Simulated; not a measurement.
# Single-point calculation, with input and output: SF$_{6}$

The run: single-point calculation of SF$_{6}$. Method and program: RKS PBE0-D4/def2-TZVPP.

The geometry comes from this level: PBE0-D4/def2-TZVP.

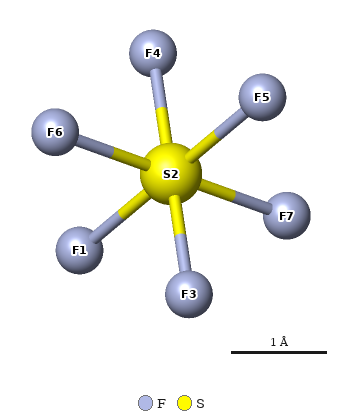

**Figure 1.** The input geometry (ball-and-stick view, seen at a tilt; atoms are numbered from 1 in the order of the input).

### The input
```yaml
crystal:
  periodic: [false, false, false]
  atoms:
    - {symbol: F, position_ang: [-0.566043, -1.308394, 0.646139]}
    - {symbol: S, position_ang: [-0.000000, 0.000004, -0.000000]}
    - {symbol: F, position_ang: [1.164639, 0.012533, 1.045590]}
    - {symbol: F, position_ang: [-1.164597, -0.012545, -1.045637]}
    - {symbol: F, position_ang: [0.565994, 1.308430, -0.646119]}
    - {symbol: F, position_ang: [-0.879255, 0.858880, 0.969041]}
    - {symbol: F, position_ang: [0.879262, -0.858899, -0.969014]}
basis:
  gaussian: {orbitals: def2-TZVPP}
hamiltonian: {xc: pbe0, dispersion: d4}
output: {orbitals: {seedname: orbitals}}
```

Run as:
```bash
dft run in.yaml --threads 4 --pin off --events-out ev --progress --plain --max-ram 10444MiB
```

### Output
```
Functional definition: PBE0
  name "PBE0"
  cite "Adamo & Barone, J. Chem. Phys. 110, 6158 (1999) doi:10.1063/1.478522"
  cite "Perdew, Burke & Ernzerhof, Phys. Rev. Lett. 77, 3865 (1996) doi:10.1103/PhysRevLett.77.3865"
  parent pbe
  parameter a = 0.25
  parameter kappa = 0.804
  parameter beta = 0.06672455060314922
  exchange = (1 - a)*pbe_x(kappa = kappa, mu = beta*pi^2/3) + a*exact_x
  correlation = pbe_c(beta = beta)
1251 factors; their error is unknown
mean field evaluation 1: about -27116.3313 eV, gradient 7.5e1 eV
mean field evaluation 2: about -27105.8442 eV, gradient 1.2e2 eV
mean field evaluation 4: about -27123.7589 eV, gradient 1.5e0 eV
mean field evaluation 8: about -27123.8381 eV, gradient 2.4e-2 eV
mean field -27123.83813913 eV, -996.7826664153 hartree, gradient 4.1e-5 eV, S^2 0.000000; 0 other end points of the search recorded, 0 dependent functions left out
reference -27123.83815225 eV, -996.7826668972 hartree; 35, 35 occupied and 193, 193 virtual orbitals, 1251 factors
Total energy: -27123.96496830 eV, -996.7873273014 hartree
```

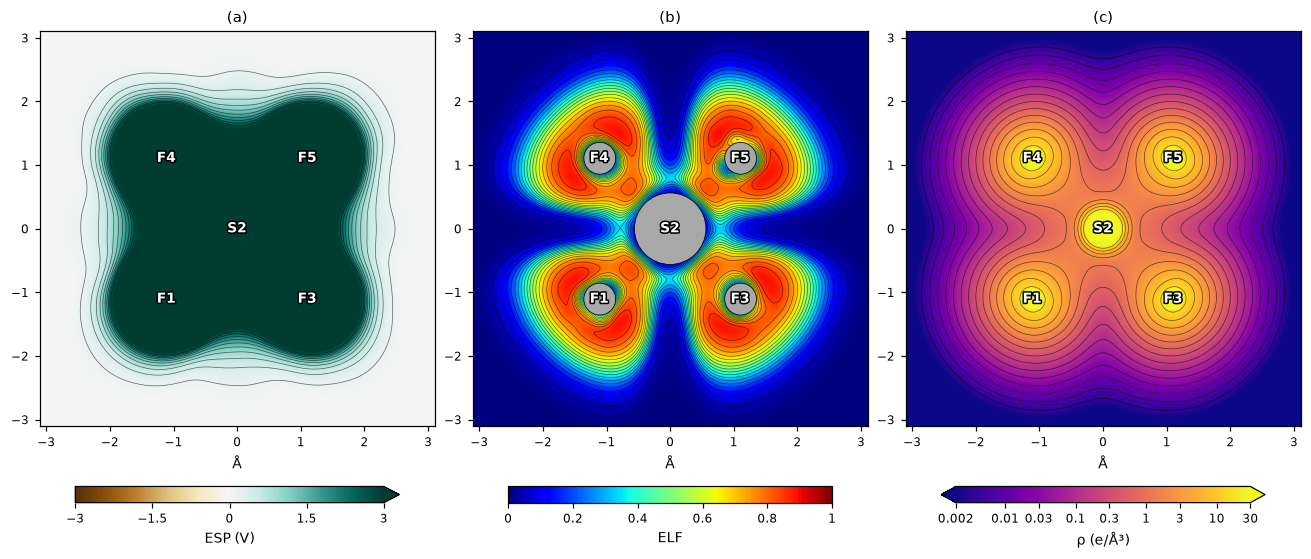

**Figure 2.** (a) molecular electrostatic potential; (b) electron localisation function; (c) electron density on the plane of atoms F1, S2 and F3. Grey discs, where drawn, cover atomic cores. The section cuts through F and S sites. S–F (1.57 Å): ρ at the midpoint is about 1.8 e/Å³; the ELF peaks at about 0.80 between the atoms (a shared but strongly polarised pair). The potential has no marked negative region in this plane.

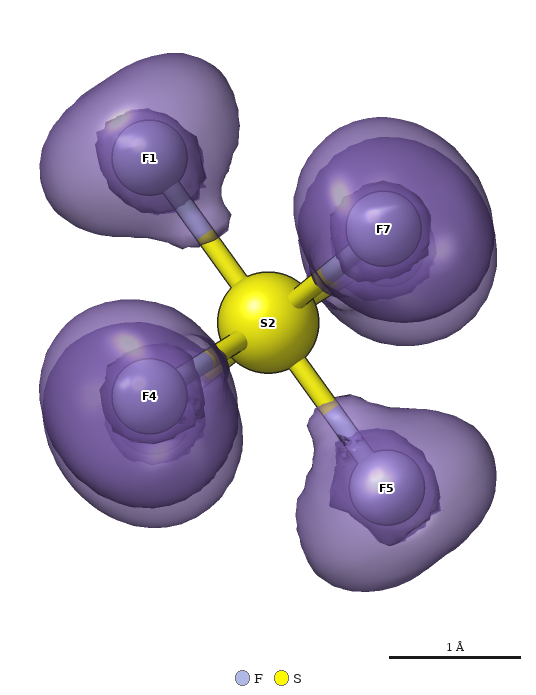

**Figure 3.** Isosurface of the electron localisation function at 0.75 (purple), seen at a tilt. Only the valence region is drawn (cores and ρ < 0.01 e/Å³ removed). Values along some short contacts: S–F (1.57 Å): the ELF peaks at about 0.80 between the atoms, which marks a polar covalent bond.

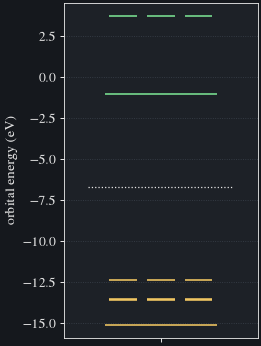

**Figure 4.** Orbital energies near the frontier; the dotted line parts filled from empty levels, and levels within 0.02 eV of each other stand side by side. Highest filled −12.37 eV, lowest empty −1.05 eV, 11.32 eV apart.

### Key numbers

| quantity | value |
| --- | --- |
| outcome | converged |
| total energy | −27123.9650 eV |
| mean-field energy | −27123.8382 eV |
| dispersion energy | −0.1268 eV |
| SCF solution under orbital rotations | stable |
| HOMO | −12.37 eV |
| LUMO | −1.05 eV |
| hardware | 4 threads of AMD EPYC, 180 GiB of memory available, shared host |
| wall time | 7 s (CPU time 21 s) |
| peak memory | 0.64 GiB |
